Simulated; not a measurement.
## AlP (F-43m): refractive index against wavelength

The refractive index of AlP (F-43m) below the direct gap (3.35 eV on the mesh) is read from one computed spectrum, n = √(Re ε).

The structure is cubic, space group F-43m (No. 216). Conventional cell: a = 5.451 Å, b = 5.451 Å, c = 5.451 Å, α = 90.00°, β = 90.00°, γ = 90.00°. Around P on site c lie 4 Al at 2.36 Å. Al on site a is surrounded by 4 P at 2.36 Å.

Method: PBE, independent particles, k-mesh 10×10×10 with interpolation inside its cells, Gaussian parameter 0.2 eV.

Launch of the response step: `dft run input.yaml --threads 2 --pin off --max-ram 5120MiB --backend cpu --events-out ev --progress --plain --runs-dir out`. The run took 10 s, on 2 threads of Arm Neoverse V1, with other jobs on the host.

| wavelength (nm) | photon energy E (eV) | n |
| --- | --- | --- |
| 1550 | 0.800 | 2.9873 |
| 1310 | 0.946 | 3.0023 |
| 1064 | 1.165 | 3.0303 |
| 850 | 1.459 | 3.0794 |
| 700 | 1.771 | 3.1492 |
| 633 | 1.959 | ? |
| 532 | 2.331 | 3.3371 |

In the single-oscillator model n² − 1 = E₀E_d/(E₀² − E²), so 1/(n² − 1) = E₀/E_d − E²/(E₀E_d) is linear in E².

Working, on the rows shown:

| x = E² (eV²) | y = 1/(n² − 1) |
| --- | --- |
| 0.639837 | 0.1262 |
| 0.895757 | 0.124785 |
| 1.35784 | 0.122209 |
| 2.12762 | 0.117887 |
| 3.13716 | 0.11214 |
| 5.43137 | 0.0986559 |

Means: x̄ = 2.2649, ȳ = 0.11698. Σ(x − x̄)(y − ȳ) = -0.09278, Σ(x − x̄)² = 16.14. Slope = -0.09278 / 16.14 = -0.005747; intercept = ȳ − slope · x̄ = 0.13. Turned back into n, the line misses the rows shown by at most 0.0022.

**Question.** Predict the last column of the withheld row from the fit.

**Answer.** At x = 3.8364 the line gives y = 0.10795, that is 3.2037. The run gave 3.2016, so the interpolation is off by 0.0021, 0.6 % of the range in the table.

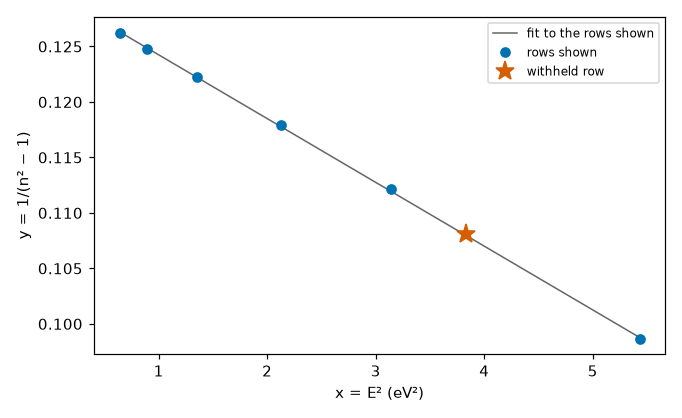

Refitted with all rows, the slope is -0.005735 and the intercept 0.12999. These give E₀ = √(intercept/−slope) = 4.76 eV and E_d = E₀/intercept = 36.6 eV; E₀ is 1.4 times the direct gap. The electronic limit at long wavelengths, without lattice vibrations, is n = √(1 + 1/intercept) = 2.948. The cell comes from an older database entry, whose edges can be off by a per cent or so. Excitons are left out and so are local fields; PBE gaps are as a rule too small.
